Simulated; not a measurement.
# HfCl (model structure) sheet: optical absorption, part 2 of 2

A sheet has no bulk dielectric constant, so the results for HfCl (model structure) are given per area. The structure is a model built here, which may or may not match a known phase.

DFT, PBE, plane-wave PAW, default files, scalar-relativistic, independent-particle optical response without local fields.

So far: Set-up; Relaxation.

## 3. Ground state and bands

First the ground state: is it a metal or has it a gap?

This step: DFT, PBE, plane-wave PAW, default files, scalar-relativistic, ground state.

The cell differs from the one that the last finished run ended in (c 37.578 → 20.800 Å).

Contents of input.yaml:

```yaml
crystal:
  lattice:
    - [3.3970085446, 0.0, 0.0]
    - [1.6985042723, 2.9418956965, 0.0]
    - [0.0, 0.0, 20.8]
  atoms:
    - { symbol: Hf, position: [0.3333333333, 0.3333333333, 0.5551083204] }
    - { symbol: Hf, position: [0.6666666667, 0.6666666667, 0.4448916796] }
    - { symbol: Cl, position: [0.0, 0.0, 0.3605679194] }
    - { symbol: Cl, position: [0.0, 0.0, 0.6394320806] }
kpoints:
  mp_grid: { grid: [9, 9, 1] }
  band_path:
    path:
      - [0.0, 0.0, 0.0]
      - [0.0, -0.5, 0.0]
      - [0.33333333, -0.33333333, 0.0]
      - [0.0, 0.0, 0.0]
    npoints: 20
scf:
  occupations: { method: fermi_dirac, width: 0.05 }
  n_extra_bands: 8
hamiltonian:
  xc: pbe
  pseudopotentials: { kind: paw }
output:
  forces: true
  stress: true
  populations: true
  write_bands: true
```

On the command line:

```sh
$ dft run input.yaml --threads 4 --pin off --max-ram 8192MiB --backend cpu --events-out ev --progress --plain --runs-dir out
```

Numbers of over 12 decimals in the logs are rounded to 6 here.

What it wrote:

```text
[...]
Crystal: 4 atoms, lattice volume = 207.868 Å³
Basis set: ecut = 420 eV, 4089 PW (Γ), exchange–correlation on 48×48×288 points (8 copies of the dense FFT grid, shifted against one another)
Bands: 41, of which v1, the nominal top of the filled ones, is band 33 counted from 1 (32 counted from 0)
Symmetry: 12 space group operations
[...]
k-points: 12 of 81
[...]
SCF iter   1: F=—  HF=-33606.726124 eV  |F-HF|=—  |Δ(HF+E_count)|=         —  Δρ=2.86e-3  dr2=2.33e-2  ethr=1.77e-3  ⟨swp⟩=7.2  Hψ=1943  notcnv=0
[...]
SCF iter   7: F=-33606.725220 eV  HF=-33606.725220 eV  |F-HF|=5.68e-8  |Δ(HF+E_count)|=   3.91e-8  Δρ=4.11e-6  dr2=2.59e-8  ethr=1.52e-10  ⟨swp⟩=12.6  Hψ=2669  notcnv=0
SCF 1 converged in 7 iterations: F = -33606.725220 eV  dr2 = 2.59e-8
[...]
NSCF: frozen V_eff on 61 k-points
SCF converged after 7 iterations
Free energy (F): -33606.725220 eV
[...]
Internal energy: -33606.720590 eV  (E = F + TS)
E sigma→0 (E₀):  -33606.722905 eV
Entropy (-TS):   -0.004630 eV (-1.157 meV/atom)
Fermi energy:    3.855097 eV
[...]
--- Forces (eV/Å), atoms counted from 1 ---
  atom   1  Hf     0.00000000     0.00000000    -0.00132840
  atom   2  Hf     0.00000000    -0.00000000     0.00132840
  atom   3  Cl    -0.00000000     0.00000000     0.00122710
  atom   4  Cl    -0.00000000    -0.00000000    -0.00122710
  max |Σ_I F_I| component: 1.16e-18 eV/Å
--- Stress (GPa, compression-positive) ---
       -0.004342       0.000000      -0.000000
        0.000000      -0.004342       0.000000
       -0.000000       0.000000      -0.007930
  P = ⅓ Tr σ = -0.0055 GPa (-0.055 kbar)
--- Band table (eV; the first three rows and the last of 12) ---
  k-point 0: bands = [... 29 lower, -0.9567, 0.2132, 1.6480, 4.0957, 4.0957, 4.6829, 4.7211, 4.7211, ... 4 higher]
  k-point 1: bands = [... 29 lower, -1.0255, 0.4008, 1.7345, 3.6652, 4.1910, 4.6531, 4.8472, 4.9285, ... 4 higher]
  k-point 2: bands = [... 29 lower, -1.2068, 0.6169, 1.8734, 2.9493, 4.4764, 4.5046, 5.1162, 5.5258, ... 4 higher]
  k-point 11: bands = [... 29 lower, -2.2500, 1.6477, 2.2843, 2.2843, 4.9976, 4.9976, 6.1514, 6.5294, ... 4 higher]
--- Löwdin populations: 4 sites ---
  site symbol       q [e]
     0     Hf     25.6777
     1     Hf     25.6777
     2     Cl      7.1839
     3     Cl      7.1839
  spilling = 0.004193 (of n_electrons = 66.000000)
```

The job ended after 2.3 s (4 threads of Intel Xeon Platinum 8559C (Emerald Rapids), shared host; peak memory 0.72 GiB; 8.2 s of CPU time).

In the SCF lines HF is the Harris–Foulkes energy and dr2 the Hartree energy of the density residual, in eV; the loop may stop once dr2 is under the threshold and the program's other checks hold. Hψ counts applications of the Hamiltonian.

Read-outs, printed or worked out from the files:

| Quantity | Value |
| --- | --- |
| free energy | -33606.7252 eV |
| Fermi energy | 3.855 eV |
| electrons | 66 |
| symmetry operations | 12 |
| gap on the path | 0 eV |

There are states at the Fermi level within the smearing, so the occupations stay smeared and the carriers get a Drude term.

The electronic bands at the labelled points (eV, zero at the Fermi level; # counts the bands kept):

```csv
point,#6,#7,#8,#9,#10,#11,#12,#13
Γ,-4.81,-3.64,-2.21,0.24,0.24,0.83,0.87,0.87
M,-5.40,-2.61,-1.95,-1.63,0.04,1.00,3.35,3.63
K,-6.11,-2.21,-1.57,-1.57,1.14,1.14,2.30,2.67
Γ,-4.81,-3.64,-2.21,0.24,0.24,0.83,0.87,0.87
```

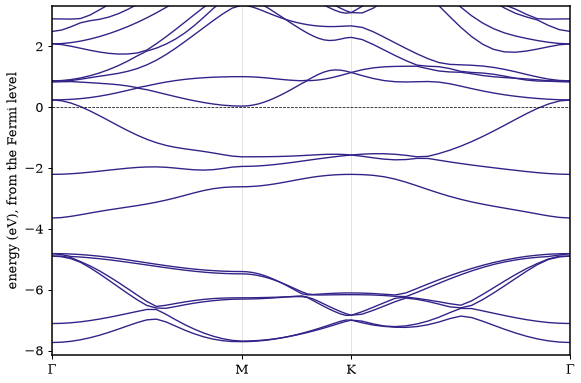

Electronic bands along the path.

## 4. Spectrum

With the density converged, the vertical transitions are summed over the zone.

This step: DFT, PBE, plane-wave PAW, default files, scalar-relativistic, independent-particle optical response without local fields.

input.yaml, the sections that differ from step 3:

```yaml
kpoints:
  mp_grid: { grid: [12, 12, 1] }
scf:
  occupations: { method: fermi_dirac, width: 0.05 }
output:
  optics:
    e_range: [0, 12]
    de: 0.05
    sigma: 0.05
    drude_damping: 0.03
    nscf_kmesh: { grid: [21, 21, 1] }
    bands: { spectra_wanted_up_to: 12 }
# crystal, hamiltonian: as in step 3
```

What it wrote:

```text
[...]
Crystal: 4 atoms, lattice volume = 207.868 Å³
Basis set: ecut = 420 eV, 4089 PW (Γ)
Bands: 40, of which v1, the nominal top of the filled ones, is band 33 counted from 1 (32 counted from 0)
Symmetry: 12 space group operations
[...]
k-points: 19 of 144
[...]
SCF iter   1: F=—  HF=-33606.722532 eV  |F-HF|=—  |Δ(HF+E_count)|=         —  Δρ=2.85e-3  dr2=2.27e-2  ethr=1.77e-3  ⟨swp⟩=7.6  Hψ=3071  notcnv=0  defer=1
[...]
SCF iter  11: F=-33606.723704 eV  HF=-33606.723704 eV  |F-HF|=7.28e-11  |Δ(HF+E_count)|=  7.28e-11  Δρ=2.36e-8  dr2=7.59e-13  ethr=1.00e-12  ⟨swp⟩=7.8  Hψ=2554  notcnv=0
SCF 1 converged in 11 iterations: F = -33606.723704 eV  dr2 = 7.59e-13
[...]
WARN: output.optics: on 11 of the rows wanted, those up to 12.000 eV, the energy-loss function is not bounded in the bands left out, and is left empty along some axis. In full: what the bands over the 80 summed would add to eps1, eps2 and the energy-loss function is held between a lower and an upper bound (9 Lanczos steps). eps1, eps2 and their loss function (loss_summed_bands) are given on every row as the summed ba [...]
SCF converged after 11 iterations
Free energy (F): -33606.723704 eV
[...]
Internal energy: -33606.717219 eV  (E = F + TS)
E sigma→0 (E₀):  -33606.720461 eV
Entropy (-TS):   -0.006486 eV (-1.621 meV/atom)
Fermi energy:    3.884284 eV
[...]
--- Band table (eV; the first three rows and the last of 19) ---
  k-point 0: bands = [... 29 lower, -0.9561, 0.2120, 1.6469, 4.0940, 4.0940, 4.6824, 4.7197, 4.7197, ... 3 higher]
  k-point 1: bands = [... 29 lower, -0.9951, 0.3378, 1.6993, 3.8292, 4.1460, 4.6736, 4.7911, 4.8375, ... 3 higher]
  k-point 2: bands = [... 29 lower, -1.1058, 0.5117, 1.8081, 3.2978, 4.3156, 4.6023, 4.9519, 5.1776, ... 3 higher]
  k-point 18: bands = [... 29 lower, -2.2499, 1.6455, 2.2826, 2.2826, 4.9967, 4.9967, 6.1496, 6.5281, ... 3 higher]
```

It took 45 s on 4 threads; peak memory 1.6 GiB.

Numbers from this step:

| Property | Result |
| --- | --- |
| strongest absorbance peak | 6.743 eV |
| peak absorbance | 23.53 % |
| bands summed | 80 |
| spectra valid up to | 17.54 eV |
| program's estimate of the k-sum error in Im epsilon | 0.14 % |
| electrons in the f-sum | 32.94 |

The absorbance of the free sheet, E ∥ x or y has structure finer than the step of the table below, so its rows give means over 0.5 eV, whole bins alone (the curve runs from 0.3 to 12 eV). Peaks (eV: height): 3.20: 21.4, 5.70: 17.4, 6.45: 20.2, 6.75: 23.5, 7.25: 23.2, 9.50: 17.3, 11.10: 18.7.

The absorbance of the free sheet, E ∥ x or y by photon energy; means over each step:

```csv
photon energy (eV),"absorbance of the free sheet, E ∥ x or y (%)"
1.0,3.48
1.5,3.91
2.0,5.21
2.5,10.9
3.0,14.5
3.5,13.2
4.0,6.01
4.5,4.55
5.0,5.77
5.5,12.1
6.0,14.0
6.5,16.7
7.0,18.8
7.5,12.4
8.0,10.5
8.5,11.4
9.0,10.1
9.5,14.6
10.0,13.2
10.5,13.6
11.0,15.3
11.5,15.4
```

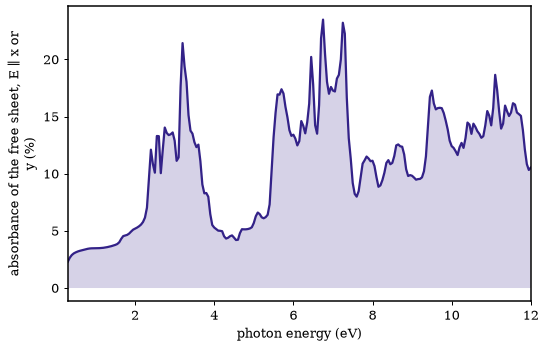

Absorbance of the free sheet, E ∥ x or y against photon energy.

The Im polarisability per area, E ∥ x or y has structure finer than the step of the table below, so its rows give means over 1 eV, whole bins alone (the curve runs from 0.3 to 12 eV). Peaks (eV: height): 2.4: 9.08, 2.5: 9.53, 2.8: 9.41, 3.2: 13.6, 6.5: 6.28, 6.8: 7.32, 7.2: 6.71.

Table of Im polarisability per area, E ∥ x or y by photon energy; means over each step:

```csv
photon energy (eV),"Im polarisability per area, E ∥ x or y (Å)"
1,6.12
2,4.97
3,8.75
4,3.06
5,2.01
6,4.73
7,4.96
8,2.22
9,2.26
10,2.58
11,2.52
```

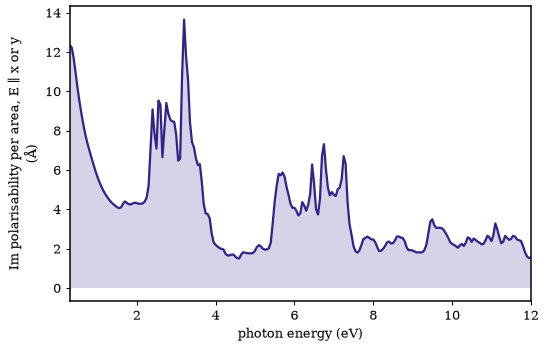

Im polarisability per area, E ∥ x or y against photon energy.

Table of Re polarisability per area, E ∥ x or y by photon energy:

```csv
photon energy (eV),"Re polarisability per area, E ∥ x or y (Å)"
0.5,3.70
1.0,4.32
1.5,5.27
2.0,6.01
2.5,6.66
3.0,2.02
3.5,-2.26
4.0,-1.14
4.5,0.814
5.0,2.38
5.5,4.74
6.0,1.19
6.5,-0.0522
7.0,-0.412
7.5,-2.47
8.0,-0.856
8.5,-0.108
9.0,-0.252
9.5,0.125
10.0,-0.701
10.5,-0.347
11.0,-0.325
11.5,-0.819
12.0,-1.04
```

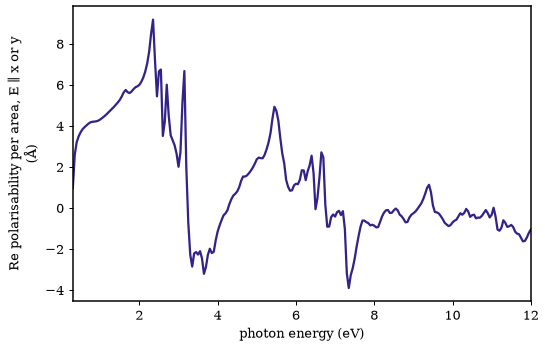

Re polarisability per area, E ∥ x or y against photon energy.

## 5. Outcome

```yaml
gap_on_the_path: 0 eV
strongest_absorbance_peak: 6.74 eV
peak_absorbance: 23.5 %
```

**Reading.** At this level (PBE, independent particles) the HfCl sheet is metallic or nearly so and absorbs 6.2 % of green light at normal incidence. In the base run the highest peak of the absorbance, the carriers’ rise at the lowest energies apart, is 23.5 % of normally incident light, at 6.74 eV (E ∥ x, up to 12 eV). The carriers' damping of 0.03 eV is typed, not computed; it shapes the response at the lowest energies. The run has no spin polarisation; magnetic order or correlation, untested here, could change the spectrum. Spin-orbit coupling is left out although heavy atoms are present. In the base run the cell is 20.8 Å high, and the in-plane polarisability is (ε − 1) times that height over 4π; a run in another cell uses its own height. Bands touch or overlap by little at this level, so the carriers are few and their weight hangs on smearing, mesh and functional. The Fermi-Dirac width of 0.05 eV acts as an electron temperature of 580 K in the carriers' term.

[Logs are printed without paths, hosts, clocks, repeated set-up lines and the standing remarks that a program may print on its own settings, such as how far it seeks lower states.]

[Hosts, paths, dates, database ids (printed as entryN), source tags and the programs' standing remarks are cut or masked in the printed files.]
